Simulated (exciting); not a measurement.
# B K-edge absorption of BAsO4, all-electron BSE, part 2 of 3

How far do the exchange and direct terms reshape the B K edge of BAsO4?

exciting sodium; X-ray absorption, core-level Bethe-Salpeter equation, exchange and statically screened direct term, Tamm-Dancoff, all-electron LAPW+lo LDA.

So far. Step 3 (A richer basis for the empty states): Against the first ground state the total energy moves by -18 meV an atom and the gap by 0.01 eV.

The database entry behind the starting cell is an old determination (1934), so it need not match the best structure at ambient conditions.

**4. Screening, kernels and BSE for B atom 6**

The absorber has 4 O at 1.49 Å (distorted tetrahedral, site symmetry -4).

Input file input.xml:

```
<input>
  <title>BAsO4</title>
  <structure speciespath="." autormt="false" epslat="1.0e-5">
    <crystal>
      <basevect>-4.2121995310 4.2121995310 6.4212893703</basevect>
      <basevect>4.2121995310 -4.2121995310 6.4212893703</basevect>
      <basevect>4.2121995310 4.2121995310 -6.4212893703</basevect>
    </crystal>
    <species speciesfile="As.xml" rmt="1.765">
      <atom coord="0.0000000000 0.0000000000 0.0000000000"/>
    </species>
    <species speciesfile="O.xml" rmt="1.279">
      <atom coord="0.0200000000 0.6000000000 0.9000000000"/>
      <atom coord="0.8800000000 0.9800000000 0.5800000000"/>
      <atom coord="0.7000000000 0.1200000000 0.1000000000"/>
      <atom coord="0.4000000000 0.3000000000 0.4200000000"/>
    </species>
    <species speciesfile="B.xml" rmt="1.447">
      <atom coord="0.7500000000 0.2500000000 0.5000000000"/>
    </species>
  </structure>
  <groundstate do="skip" xctype="LDA_PW" ngridk="4 4 4" rgkmax="7" gmaxvr="15" nempty="8" swidth="0.001" maxscl="100" epsengy="1e-5"/>
  <xs xstype="BSE" ngridk="3 3 4" ngridq="3 3 4" vkloff="0.097 0.273 0.493" rgkmax="7" nempty="29" gqmax="3" lmaxapwwf="5" lmaxemat="2" broad="0.01654" tevout="true">
    <energywindow intv="6.007 7.624" points="439"/>
    <screening screentype="full" nempty="50"/>
    <BSE xas="true" xasspecies="3" xasatom="1" xasedge="K" bsetype="singlet" nstlxas="1 25"/>
    <qpointset>
      <qpoint>0 0 0</qpoint>
    </qpointset>
    <plan>
      <doonly task="xsgeneigvec"/>
      <doonly task="writepmatxs"/>
      <doonly task="scrgeneigvec"/>
      <doonly task="scrwritepmat"/>
      <doonly task="screen"/>
      <doonly task="scrcoulint"/>
      <doonly task="exccoulint"/>
    </plan>
  </xs>
</input>
```

Input file input.xml for the last start (plan only):

```
  <plan>
    <doonly task="bse"/>
  </plan>
```

Started as:

```bash
$ OMP_NUM_THREADS=1 mpirun -n 2 exciting
$ OMP_NUM_THREADS=2 exciting
```

Numbers of over 12 decimals in the logs are rounded to 6 here.

The log of the run:

```text
| EXCITING SODIUM started for task xsgeneigvec ( 301)                          =
One-shot GS runs for BSE calculations
One-shot GS runs for k+qmt/2 grids
Info(xsgeneigvec): Generating eigenvectors for Q-point      1
Info(xsgeneigvec): Generation of eigenvectors finished
| EXCITING SODIUM started for task writepmatxs ( 320)                          =
Info(writepmatxs): Momentum matrix elements finished
| EXCITING SODIUM started for task scrgeneigvec ( 401)                         =
One-shot GS runs for BSE calculations
One-shot GS runs for k+qmt/2 grids
Info(xsgeneigvec): Generating eigenvectors for Q-point      1
Using screening GS parameters.
Info(xsgeneigvec): Generation of eigenvectors finished
| EXCITING SODIUM started for task scrwritepmat ( 420)                         =
Info(writepmatxs): Momentum matrix elements finished
Info(scrwritepmat): Momentum matrix elements for screening finished
| EXCITING SODIUM started for task screen ( 430)                               =
Info(screenlauncher): Calculating screening for unshifted q-grid.
Info(screenlauncher): Number of q points:      29
Info(screenlauncher): lowest (partially)  unoccupied state:     22
Info(screenlauncher): highest (partially) occupied state  :     21
Info(screenlauncher): number of occupied states considered:   21
Info(screenlauncher): number of unoccupied states considered:   51
Info(screenlauncher): Starting loop over q-points
Info(screenlauncher): Screening for unshifted q-grid finished
Info(screenlauncher): Screening finished
| EXCITING SODIUM started for task scrcoulint ( 440)                           =
Info(scrcoulintlauncher): Setting up screened Coulomb interaction matrix W.
Info(scrcoulintlauncher): Using momentum transfer vectors from list :   1 to  1
Info(scrcoulintlauncher): Calculating screened Coulomb interaction matrix W
Info(scrcoulintlauncher): Momentum transfer list index: iqmt=  1
Info(scrcoulintlauncher): Momentum transfer: vqmtl=   0.000   0.000   0.000
Info(scrcoulintlauncher): Calculating RR block of W
Info(scrcoulint): Inspecting occupations...
Info(setranges_modxs): Number of non-reduced k-points:       36
Info(setranges_modxs): Number of states considered:       51
Info(setranges_modxs): Number of (partially) occupied states:        2
Info(setranges_modxs): Highest (partially) occupied states:       21
Info(setranges_modxs): Number of (partially) unoccupied states:       30
Info(setranges_modxs): Lowest (partially) unoccupied states:       22
Info(scrcoulint): Selecting transitions...
Info(select_transitions): Inspecting transitions in the  band interval:
  lowest occupied state:   1
  highest occupied state:   2
  lowest unoccupied state:  22
  highest unoccupied state:  46
  Opening gap with a scissor of:      0.000/H      0.000/eV
Info(select_transitions): Number of participating transitions:    1800
Info(scrcoulint): Size of file SCCLI will be about     0.024810 GB
Info(scrcoulint): Using q-grid
Info(scrcoulint): Number of reduced q-points:     29
Info(scrcoulint): Number of non-reduced q-points:     36
Info(scrcoulint): Calculating W(G1,G2,qr) fourier coefficients
Info(scrcoulint): Calculating W matrix elements
Info(scrcoulintlauncher): Screened coulomb interaction finished for iqmt=   1
| EXCITING SODIUM started for task exccoulint ( 441)                           =
Info(exccoulintlauncher): Setting up exchange interaction matrix V.
Info(exccoulintlauncher): Using momentum transfer vectors from list :   1 to  1
Info(exccoulintlauncher):Calculating exchange interaction matrix V
Info(exccoulintlauncher): Momentum transfer list index: iqmt=  1
Info(exccoulintlauncher): Momentum transfer: vqmtl=   0.000   0.000   0.000
Info(exccoulintlauncher): Calculating RR block of V
Info(exccoulint): Inspecting occupations...
Info(setranges_modxs): Number of non-reduced k-points:       36
Info(setranges_modxs): Number of states considered:       51
Info(setranges_modxs): Number of (partially) occupied states:        2
Info(setranges_modxs): Highest (partially) occupied states:       21
Info(setranges_modxs): Number of (partially) unoccupied states:       30
Info(setranges_modxs): Lowest (partially) unoccupied states:       22
Info(exccoulint): Selecting transitions...
Info(select_transitions): Inspecting transitions in the  band interval:
  lowest occupied state:   1
  highest occupied state:   2
  lowest unoccupied state:  22
  highest unoccupied state:  46
  Opening gap with a scissor of:      0.000/H      0.000/eV
Info(select_transitions): Number of participating transitions:    1800
Info(exccoulint): Size of file EXCLI will be about     0.024810 GB
Info(exccoulint): Generating plane wave matrix elements for momentum transfer iqmt=   1
  Timing (in seconds)	   :     342.468
Info(exccoulint): Generating V matrix elements
Info(exccoulint): Zeroing Coulomb potential at G+qmt index:  1
Info(exccoulintlauncher): Exchange interaction finished for iqmt=   1
| EXCITING SODIUM started for task bse ( 445)                                  =
Info(bselauncher): Init time:    0.805179
Info(bselauncher): Setting up and diagonalizing BSE Hamiltonian.
Info(bselauncher): Using momentum transfer vectors from list :   1 to  1
Info(bselauncher): Distributing qmt-points over   1 processes.
Info(bselauncher): BSE type: singlet
Info(bselauncher): Momentum transfer list index: iqmt=  1
Info(bselauncher): Momentum transfer: vqmtl=   0.000   0.000   0.000
Info(bse): Inspecting occupations...
Info(setranges_modxs): Number of non-reduced k-points:       36
Info(setranges_modxs): Number of states considered:       51
Info(setranges_modxs): Number of (partially) occupied states:        2
Info(setranges_modxs): Highest (partially) occupied states:       21
Info(setranges_modxs): Number of (partially) unoccupied states:       30
Info(setranges_modxs): Lowest (partially) unoccupied states:       22
Info(select_transitions): Inspecting transitions in the  band interval:
  lowest occupied state:   1
  highest occupied state:   2
  lowest unoccupied state:  22
  highest unoccupied state:  46
  Opening gap with a scissor of:      0.000/H      0.000/eV
Info(select_transitions): Number of participating transitions:    1800
Info(bse): Selecting transitions...
Info(bse):bsegap (eV):   175.650448
Info(bse): Assembling BSE matrix
  RR/RA blocks of global BSE-Hamiltonian:
  Size of the Hamiltonian:    1800
  Number of k-points:      36
  Distributing matrix to   1 processes
  Local matrix shape   1800 x  1800
Info(bse): max local RAM needed for BSE matrices ~     0.048280 GB
Info(setup_bse_block): Setting up RR part of hamiltonian
Info(setup_bse_block): Singlet spin state
Info(bse): Diagonalizing RR Hamiltonian (TDA)
Info(bse): Invoking Lapack routine ZHEEVR
      1800 eigen solutions found in the interval:
         i1=       1 i2=    1800
Info(bse): Writing excition energies and oscillator strengths to text file.
Info(makespectrum_dist): Making spectrum using formula for coupling with time reversed AR basis.
Info(makespectrum_dist): Using formalism for vanishing momentum transfer.
Info(writederived): Writing quantities derived from the macroscopic dielectric function.
Info(bselauncher): Spectrum finished for iqmt=  1
Info(bselauncher): All done for BSE type singlet
```

Elapsed: 28 min, on 2 MPI ranks of Arm Neoverse V1, shared host.

Wall time by task: xsgeneigvec 65 s, writepmatxs 7.7 s, scrgeneigvec 66 s, scrwritepmat 8.1 s, screen 14 min, scrcoulint 5.8 min, exccoulint 5.8 min, bse 6 s.

The B K spectrum of B atom 6 (energy from the Kohn–Sham onset, core level to the lowest empty state found on the meshes used, 175.45 eV; the ground-state mesh sets it, and the shifted mesh has its lowest transition 0.20 eV above it; Im ε scaled to the maximum of the singlet run; cut below the end of the band set):

```csv
E (eV),isotropic,ε ⊥ c,ε ∥ c
-5.0,0.02,0.02,0.03
-4.0,0.03,0.03,0.04
-3.0,0.06,0.06,0.07
-2.0,0.16,0.15,0.18
-1.0,0.88,0.84,0.95
0.0,0.75,0.42,1.42
1.0,0.91,1.07,0.57
2.0,0.34,0.38,0.26
3.0,0.43,0.48,0.33
4.0,0.70,0.93,0.24
5.0,0.31,0.37,0.20
6.0,0.19,0.18,0.21
7.0,0.13,0.14,0.09
8.0,0.11,0.13,0.07
9.0,0.10,0.12,0.08
10.0,0.12,0.12,0.12
11.0,0.11,0.12,0.09
12.0,0.09,0.11,0.06
13.0,0.11,0.12,0.07
14.0,0.10,0.12,0.07
15.0,0.09,0.10,0.07
16.0,0.08,0.08,0.07
17.0,0.07,0.07,0.07
18.0,0.07,0.06,0.08
19.0,0.05,0.05,0.06
```

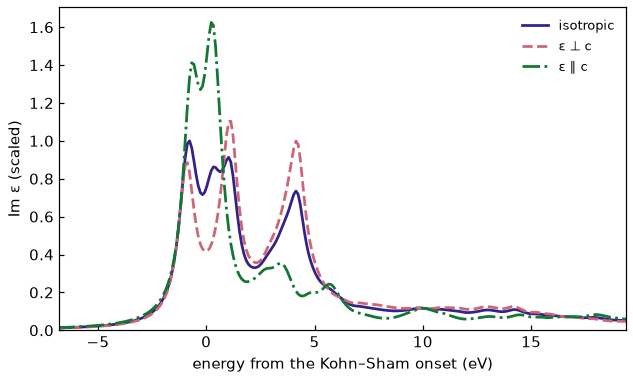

The B K edge of B atom 6.

Maxima (height): -0.8 eV (1.00), 0.3 eV (0.86), 1.0 eV (0.91) and 4.1 eV (0.73).

The Hamiltonian has 1800 rows. The lowest groups of eigenvalues and the brightest ones, on the scale above (the program counts from the shifted mesh's onset, 0.20 eV higher). Core spinors bring spin-forbidden partners, so dark means forbidden by spin or by symmetry, and the shifted mesh splits states that symmetry would keep together:

```csv
energy (eV),states within 10 meV,relative strength
-1.138,1,dark
-1.118,1,0.0059
-1.062,1,dark
-1.045,1,dark
-0.931,1,dark
-0.920,1,0.74
-0.898,1,0.77
-0.701,1,1.00
0.259,1,0.61
1.115,1,0.79
1.144,2,0.54
4.218,2,0.51
```

**5. Independent particles**

Changes to input.xml since step 4:

```diff
@@ -25,3 +25,3 @@
     <screening screentype="full" nempty="50"/>
-    <BSE xas="true" xasspecies="3" xasatom="1" xasedge="K" bsetype="singlet" nstlxas="1 25"/>
+    <BSE xas="true" xasspecies="3" xasatom="1" xasedge="K" bsetype="IP" nstlxas="1 25"/>
     <qpointset>
@@ -30,9 +30,3 @@
     <plan>
-      <doonly task="xsgeneigvec"/>
-      <doonly task="writepmatxs"/>
-      <doonly task="scrgeneigvec"/>
-      <doonly task="scrwritepmat"/>
-      <doonly task="screen"/>
-      <doonly task="scrcoulint"/>
-      <doonly task="exccoulint"/>
+      <doonly task="bse"/>
     </plan>
```

Started as:

```bash
$ OMP_NUM_THREADS=2 exciting
```

The log of the run:

```text
| EXCITING SODIUM started for task bse ( 445)                                  =
Info(bselauncher): Init time:    0.801552
Info(bselauncher): Setting up and diagonalizing BSE Hamiltonian.
Info(bselauncher): Using momentum transfer vectors from list :   1 to  1
Info(bselauncher): Distributing qmt-points over   1 processes.
Info(bselauncher): BSE type: IP
Info(bselauncher): Momentum transfer list index: iqmt=  1
Info(bselauncher): Momentum transfer: vqmtl=   0.000   0.000   0.000
Info(bse): Inspecting occupations...
Info(setranges_modxs): Number of non-reduced k-points:       36
[...]
highest unoccupied state:  46
  Opening gap with a scissor of:      0.000/H      0.000/eV
Info(select_transitions): Number of participating transitions:    1800
Info(bse): Selecting transitions...
Info(bse):bsegap (eV):   175.650448
Info(bse): IP requested, nothing much to do
Info(bse): Writing excition energies and oscillator strengths to text file.
Info(makespectrum_dist): Making spectrum using formula for coupling with time reversed AR basis.
Info(makespectrum_dist): Using formalism for vanishing momentum transfer.
Info(writederived): Writing quantities derived from the macroscopic dielectric function.
Info(bselauncher): Spectrum finished for iqmt=  1
Info(bselauncher): All done for BSE type IP
```

Elapsed: 1.5 s, on 2 threads.

Maxima (height): 3.9 eV (0.25), 8.5 eV (0.78), 14.2 eV (0.25), 15.6 eV (0.27) and 19.0 eV (0.21). Against the singlet run the r.m.s. difference is 105 %. Moving the earlier curve by +8.0 eV leaves 45 %. The highest maximum lies at 8.5 eV (0.78), against -0.8 eV (1.00).

**6. Exchange alone**

Changes to input.xml since step 5:

```diff
@@ -25,3 +25,3 @@
     <screening screentype="full" nempty="50"/>
-    <BSE xas="true" xasspecies="3" xasatom="1" xasedge="K" bsetype="IP" nstlxas="1 25"/>
+    <BSE xas="true" xasspecies="3" xasatom="1" xasedge="K" bsetype="RPA" nstlxas="1 25"/>
     <qpointset>
```

Started as:

```bash
$ OMP_NUM_THREADS=2 exciting
```

The log of the run:

```text
| EXCITING SODIUM started for task bse ( 445)                                  =
Info(bselauncher): Init time:    0.799487
Info(bselauncher): Setting up and diagonalizing BSE Hamiltonian.
Info(bselauncher): Using momentum transfer vectors from list :   1 to  1
Info(bselauncher): Distributing qmt-points over   1 processes.
Info(bselauncher): BSE type: RPA
Info(bselauncher): Momentum transfer list index: iqmt=  1
Info(bselauncher): Momentum transfer: vqmtl=   0.000   0.000   0.000
Info(bse): Inspecting occupations...
Info(setranges_modxs): Number of non-reduced k-points:       36
[...]
Info(setup_bse_block): Setting up RR part of hamiltonian
Info(setup_bse_block): Using RPA approximation
Info(bse): Diagonalizing RR Hamiltonian (TDA)
Info(bse): Invoking Lapack routine ZHEEVR
      1800 eigen solutions found in the interval:
         i1=       1 i2=    1800
Info(bse): Writing excition energies and oscillator strengths to text file.
Info(makespectrum_dist): Making spectrum using formula for coupling with time reversed AR basis.
Info(makespectrum_dist): Using formalism for vanishing momentum transfer.
Info(writederived): Writing quantities derived from the macroscopic dielectric function.
Info(bselauncher): Spectrum finished for iqmt=  1
Info(bselauncher): All done for BSE type RPA
```

The job ended after 7.5 s (2 threads).

Maxima (height): 8.8 eV (0.71), 14.3 eV (0.28), 15.6 eV (0.30), 17.1 eV (0.29) and 19.0 eV (0.24); 1 lower ones aren't listed. The spectrum differs from the independent-particle run by 15 % r.m.s. The highest maximum lies at 8.8 eV (0.71), against 8.5 eV (0.78).

**7. Direct term alone**

Changes to input.xml since step 6:

```diff
@@ -25,3 +25,3 @@
     <screening screentype="full" nempty="50"/>
-    <BSE xas="true" xasspecies="3" xasatom="1" xasedge="K" bsetype="RPA" nstlxas="1 25"/>
+    <BSE xas="true" xasspecies="3" xasatom="1" xasedge="K" bsetype="triplet" nstlxas="1 25"/>
     <qpointset>
```

Started as:

```bash
$ OMP_NUM_THREADS=2 exciting
```

The log of the run:

```text
| EXCITING SODIUM started for task bse ( 445)                                  =
Info(bselauncher): Init time:    0.804200
Info(bselauncher): Setting up and diagonalizing BSE Hamiltonian.
Info(bselauncher): Using momentum transfer vectors from list :   1 to  1
Info(bselauncher): Distributing qmt-points over   1 processes.
Info(bselauncher): BSE type: triplet
Info(bselauncher): Momentum transfer list index: iqmt=  1
Info(bselauncher): Momentum transfer: vqmtl=   0.000   0.000   0.000
Info(bse): Inspecting occupations...
[...]
Info(setup_bse_block): Setting up RR part of hamiltonian
Info(setup_bse_block): Triplet spin state
Info(bse): Diagonalizing RR Hamiltonian (TDA)
Info(bse): Invoking Lapack routine ZHEEVR
      1800 eigen solutions found in the interval:
         i1=       1 i2=    1800
Info(bse): Writing excition energies and oscillator strengths to text file.
Info(makespectrum_dist): Making spectrum using formula for coupling with time reversed AR basis.
Info(makespectrum_dist): Using formalism for vanishing momentum transfer.
Info(writederived): Writing quantities derived from the macroscopic dielectric function.
Info(bselauncher): Spectrum finished for iqmt=  1
Info(bselauncher): All done for BSE type triplet
```

Elapsed: 7.5 s, on 2 threads.

Maxima (height): -1.0 eV (1.44), 0.8 eV (0.89) and 3.9 eV (0.61). The spectrum differs from the singlet run by 29 % r.m.s. The highest maximum lies at -1.0 eV (1.44), against -0.8 eV (1.00).

**8. Another input**

In this try the input is made faulty on purpose, to show what that does.

Changes to input.xml since step 7:

```diff
@@ -22,6 +22,6 @@
   <groundstate do="skip" xctype="LDA_PW" ngridk="4 4 4" rgkmax="7" gmaxvr="15" nempty="8" swidth="0.001" maxscl="100" epsengy="1e-5"/>
-  <xs xstype="BSE" ngridk="3 3 4" ngridq="3 3 4" vkloff="0.097 0.273 0.493" rgkmax="7" nempty="29" gqmax="3" lmaxapwwf="5" lmaxemat="2" broad="0.01654" tevout="true">
+  <xs xstype="BSE" ngridk="3 3 4" ngridq="3 3 4" vkloff="0.097 0.273 0.493" rgkmax="7" nempty="6" gqmax="3" lmaxapwwf="5" lmaxemat="2" broad="0.01654" tevout="true">
     <energywindow intv="6.007 7.624" points="439"/>
     <screening screentype="full" nempty="50"/>
-    <BSE xas="true" xasspecies="3" xasatom="1" xasedge="K" bsetype="triplet" nstlxas="1 25"/>
+    <BSE xas="true" xasspecies="3" xasatom="1" xasedge="K" bsetype="singlet" nstlxas="1 2"/>
     <qpointset>
@@ -30,3 +30,5 @@
     <plan>
-      <doonly task="bse"/>
+      <doonly task="writepmatxs"/>
+      <doonly task="scrcoulint"/>
+      <doonly task="exccoulint"/>
     </plan>
```

Input file input.xml for the last start (plan only):

```
  <plan>
    <doonly task="bse"/>
  </plan>
```

Started as:

```bash
$ OMP_NUM_THREADS=1 mpirun -n 2 exciting
$ OMP_NUM_THREADS=2 exciting
```

The log of the run:

```text
| EXCITING SODIUM started for task writepmatxs ( 320)                          =
Info(writepmatxs): Momentum matrix elements finished
| EXCITING SODIUM started for task scrcoulint ( 440)                           =
Info(scrcoulintlauncher): Setting up screened Coulomb interaction matrix W.
Info(scrcoulintlauncher): Using momentum transfer vectors from list :   1 to  1
Info(scrcoulintlauncher): Calculating screened Coulomb interaction matrix W
Info(scrcoulintlauncher): Momentum transfer list index: iqmt=  1
[...]
Info(setup_bse_block): Setting up RR part of hamiltonian
Info(setup_bse_block): Singlet spin state
Info(bse): Diagonalizing RR Hamiltonian (TDA)
Info(bse): Invoking Lapack routine ZHEEVR
       144 eigen solutions found in the interval:
         i1=       1 i2=     144
Info(bse): Writing excition energies and oscillator strengths to text file.
Info(makespectrum_dist): Making spectrum using formula for coupling with time reversed AR basis.
Info(makespectrum_dist): Using formalism for vanishing momentum transfer.
Info(writederived): Writing quantities derived from the macroscopic dielectric function.
Info(bselauncher): Spectrum finished for iqmt=  1
Info(bselauncher): All done for BSE type singlet
```

It took 2.3 min on 2 MPI ranks.

The input has a fault: far too few conduction bands in the BSE. The spectrum differs from the singlet run by 94 % r.m.s. The highest maximum lies at 1.9 eV (0.11), against -0.8 eV (1.00). The first bright state moves from -0.92 to -0.64 eV. Transitions to the missing bands are absent and can't mix into the lines that are left.

```csv
E (eV),first run,this run
-5.0,0.02,0.00
-4.0,0.03,0.00
-3.0,0.06,0.00
-2.0,0.16,0.01
-1.0,0.88,0.05
0.0,0.75,0.05
1.0,0.91,0.03
2.0,0.34,0.11
3.0,0.43,0.03
4.0,0.70,0.01
5.0,0.31,0.00
6.0,0.19,0.00
7.0,0.13,0.00
8.0,0.11,0.00
9.0,0.10,0.00
10.0,0.12,0.00
11.0,0.11,0.00
12.0,0.09,0.00
13.0,0.11,0.00
14.0,0.10,0.00
15.0,0.09,0.00
16.0,0.08,0.00
17.0,0.07,0.00
18.0,0.07,0.00
19.0,0.05,0.00
```

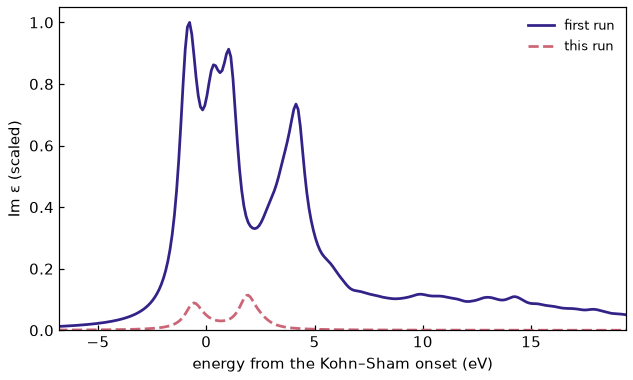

This run beside the first singlet run.

(Part 2 of 3 ends here.)

[Banner, clock and machine lines of the logs are left out without a mark of their own.]

[Logs are printed without paths, hosts, clocks, repeated set-up lines and the standing remarks that a program may print on its own settings, such as how far it seeks lower states.]

[Hosts, paths, dates, database ids (printed as entryN), source tags and the programs' standing remarks are cut or masked in the printed files.]
